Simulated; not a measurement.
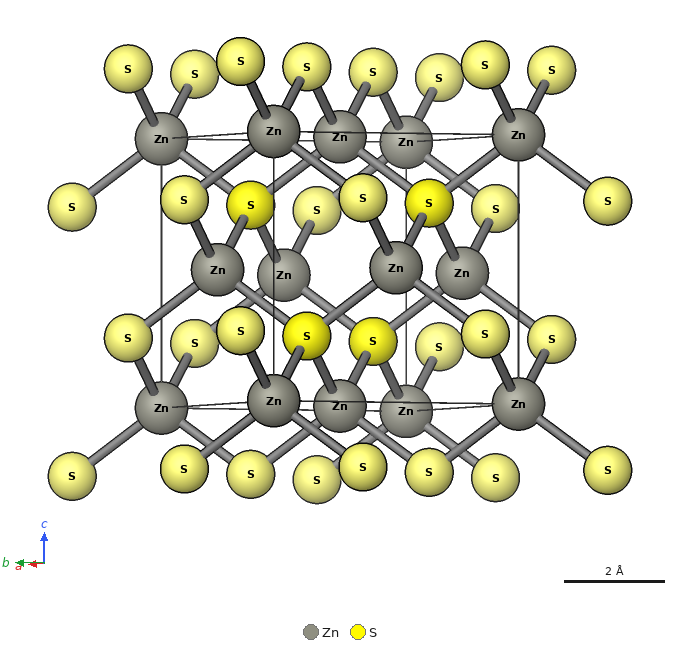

**Figure 1.** The structure as given in the input (ball-and-stick view of the cell 4 times as large as that of the calculation, set on its symmetry axes, seen at an oblique angle; neighbours outside the cell are drawn fainter).

**Run report: ZnS, single-point calculation**

System: ZnS (2 atoms in the cell).
Method: DFT PBE, scalar-relativistic, plane waves, PAW, no spin polarisation.

The structure derives from a Materials Project entry.

## Input file
```yaml
crystal:
  lattice:
    - [0.0, 2.6936828773, 2.6936828773]
    - [2.6936828773, 0.0, 2.6936828773]
    - [2.6936828773, 2.6936828773, 0.0]
  atoms:
    - { symbol: Zn, position: [0.0, 0.0, 0.0] }
    - { symbol: S, position: [0.25, 0.25, 0.25] }
basis:
  ecutwfc: 420
kpoints:
  mp_grid: { grid: [6, 6, 6] }
hamiltonian:
  xc: pbe
scf:
  occupations: { method: gaussian, width: 0.1 }
output:
  forces: true
  stress: true
  eigenvalues: true
```

Run on 8 threads of Arm Neoverse V2, 24 GiB of memory available, shared host.

Run as:
```bash
dft run input.yaml --threads 8 --pin off --max-ram 16384MiB --backend cpu --events-out ev --progress --plain --runs-dir out
```

## Output
```
Engine: dft, aarch64-unknown-linux-gnu
Pseudopotentials: kind: paw
Pseudopotential: Zn, paw, valence charge 12, recommended cutoff 420 eV (normal), Zn.paw
Pseudopotential: S, paw, valence charge 6, recommended cutoff 420 eV (normal), S.paw
Functional definition: PBE
  parameter kappa = 0.804
  parameter beta = 0.06672455060314922
  exchange = pbe_x(kappa = kappa, mu = beta*pi^2/3)
  correlation = pbe_c(beta = beta)
Crystal: 2 atoms, lattice volume = 39.090 Å³
Basis set: ecut = 420 eV, 749 PW (Γ), exchange–correlation on 54×54×54 points (8 copies of the dense FFT grid, shifted against one another)
Bands: 13, of which v1, the nominal top of the filled ones, is band 9 counted from 1 (8 counted from 0)
Symmetry: 24 space group operations
Space group: F-43m (ITA 216), of the structure as read, at distance tolerance 3.4e-5 Å
k-points: 16 of 216 (time reversal used)
Non-local potential: Zn, projectors of the file, l = 0: 2, l = 1: 2, l = 2: 3, l = 3: 1
Non-local potential: S, projectors of the file, l = 0: 2, l = 1: 2, l = 2: 2
PAW form: soft (Blöchl's): semilocal exchange-correlation on the pseudo side does not see the compensation charge
PAW one-centre angular grid: Zn, 590 points (default); XC on 64 Gauss nodes
PAW one-centre angular grid: S, 110 points (default); XC on 64 Gauss nodes
Initial density: superposition of atomic densities (neutral atoms: chi_scale 0, normalization atom), corrected by the library's trained network
Initial wavefunctions: pseudopotential atomic-orbital guess
Functional: x = pbe(κ = 0.804, μ = 0.2195149727645171), c = pbe(β = 0.06672455060314922)
SCF iter   1: F=—  HF=-4222.722326 eV  |F-HF|=—  |Δ(HF+E_count)|=         —  Δρ=5.07e-4  dr2=1.12e-4  ethr=1.77e-3  ⟨swp⟩=5.1  Hψ=1205  notcnv=0
preconditioner: auto → none  [insulator: Δε(μ)=2.142 eV  Ē_g=12.248 eV  σ=0.100 eV  W_gap=1.00  n_scr=14 (ndim 8)  ℏωp=25.2 eV  f_vac=0.025  D(μ)=0.00/eV (n_scr^D=0)  ε∞_Penn≈5.2]
SCF iter   2: F=—  HF=-4222.722539 eV  |F-HF|=—  |Δ(HF+E_count)|=   2.13e-4  Δρ=5.14e-4  dr2=4.86e-5  ethr=6.22e-7  ⟨swp⟩=2.9  Hψ=541  notcnv=0
SCF iter   3: F=—  HF=-4222.722569 eV  |F-HF|=—  |Δ(HF+E_count)|=   3.00e-5  Δρ=1.46e-4  dr2=5.96e-6  ethr=2.70e-7  ⟨swp⟩=2.0  Hψ=336  notcnv=0
SCF iter   4: F=—  HF=-4222.722580 eV  |F-HF|=—  |Δ(HF+E_count)|=   1.08e-5  Δρ=5.75e-5  dr2=8.90e-7  ethr=3.31e-8  ⟨swp⟩=2.0  Hψ=336  notcnv=0
SCF iter   5: F=—  HF=-4222.722582 eV  |F-HF|=—  |Δ(HF+E_count)|=   1.92e-6  Δρ=3.68e-5  dr2=3.64e-7  ethr=4.94e-9  ⟨swp⟩=2.0  Hψ=352  notcnv=0
SCF iter   6: F=-4222.722582 eV  HF=-4222.722582 eV  |F-HF|=1.50e-8  |Δ(HF+E_count)|=   6.64e-7  Δρ=4.51e-6  dr2=4.12e-9  ethr=5.56e-10  ⟨swp⟩=2.9  Hψ=824  notcnv=0
SCF 1 converged in 6 iterations: F = -4222.722582 eV  dr2 = 4.12e-9
  greatest PAW one-centre occupation: 0.983 electrons in one spin orbital (limit 2), on the Zn atom at site 0 (counted from 0), in its partial waves of l = 2
```

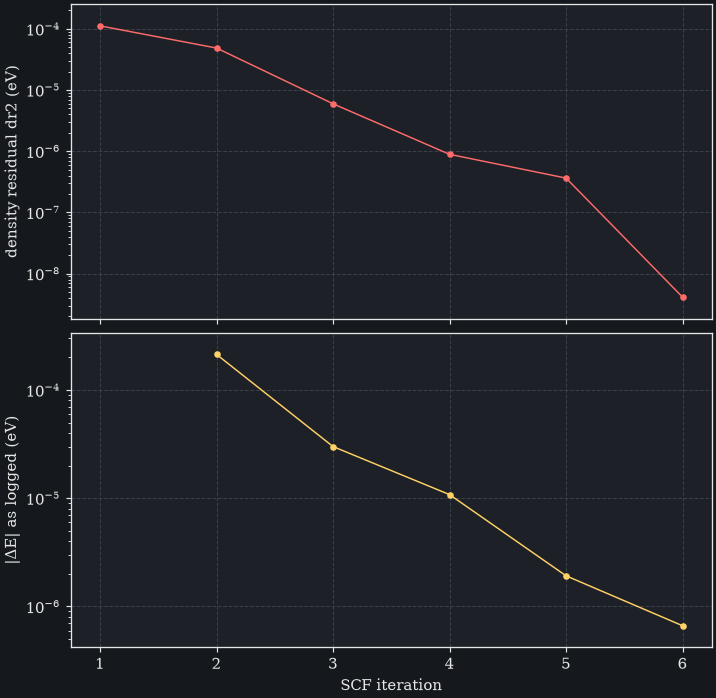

**Figure 2.** Convergence of the self-consistent field: density residual dr2 and size of the energy change against the SCF iteration. The residual falls at every step.

```
SCF converged after 6 iterations
Free energy (F): -4222.722582 eV
Harris-Foulkes:  -4222.722582 eV  (|F-HF|=1.50e-8)
Internal energy: -4222.722582 eV  (E = F + TS)
E sigma→0 (E₀):  -4222.722582 eV
Fermi energy:    6.987056 eV
--- Per-component energies (eV) ---
  E_band       = 6.733940
  E_kinetic    = 238.633654
  E_local      = -2034.899634  (includes V_loc(G=0)·N_el)
  E_nonlocal   = 642.649083
  E_hartree    = 851.117569
  E_xc         = -234.570736
  E_vxc        = -139.780312  (∫ρ·V_xc dr)
  E_paw        = -2428.402871  (= ΣΔE_a)
  E_vpaw       = -402.104546  (= ΣTr[D̂ρ^β])
  E_aug_tail   = -0.000371  (compensation charges beyond the density's cutoff)
  E_ewald      = -1257.249278
  E_smearing   = -0.000000  (= −TS)
  E_closure    = 0.000000  (closes the sum)
  Σ components = -4222.722582   (vs F -4222.722582, Δ=0.00e0)
--- Forces (eV/Å), atoms counted from 1 ---
  atom   1  Zn     0.00000000    -0.00000000    -0.00000000
  atom   2  S     -0.00000000     0.00000000    -0.00000000
  max |Σ_I F_I| component: 3.70e-17 eV/Å
--- Stress (GPa, compression-positive) ---
        2.339062      -0.000000      -0.000000
        0.000000       2.339062       0.000000
       -0.000000       0.000000       2.339062
  P = ⅓ Tr σ = 2.3391 GPa (23.391 kbar)
--- Band table (eV; the first three rows and the last of 16) ---
  k-point 0: bands = ["-7.2978", "-0.4637", "-0.4637", "-0.4637", "0.0476", "0.0476", "5.9102", "5.9102", "5.9102", "8.0588", "12.2709", "12.2709", "12.2709"]
  k-point 1: bands = ["-7.0918", "-0.4580", "-0.4277", "-0.4277", "0.0456", "0.0456", "4.2168", "5.6600", "5.6600", "9.1634", "12.2697", "12.6749", "12.6749"]
  k-point 2: bands = ["-6.6237", "-0.3677", "-0.3677", "-0.3029", "0.0596", "0.0596", "1.9883", "5.2253", "5.2253", "9.3624", "12.9200", "12.9200", "13.7605"]
  k-point 15: bands = ["-6.0289", "-0.3746", "-0.1622", "-0.0737", "0.0707", "0.4095", "1.2880", "3.2433", "3.2778", "10.7375", "11.2653", "14.9154", "14.9311"]
```

## Results in brief

| quantity | value |
| --- | --- |
| outcome | converged |
| space group (tolerance 0.01 Å) | F-43m (216) |
| electrons treated | 18 |
| free energy | −4222.7226 eV |
| Fermi energy | 6.987 eV |
| gap on the k-point mesh | 2.15 eV |
| pressure | 2.34 GPa |
| largest force (length of the vector) | under 0.001 eV/Å |
| peak memory | 0.32 GiB |

Timing: the PBE single point behind this (2 atoms in its input) took 0.26 s (wall time) on 8 threads of Arm Neoverse V2. The machine was shared, so the time is rough. The program was a development build.
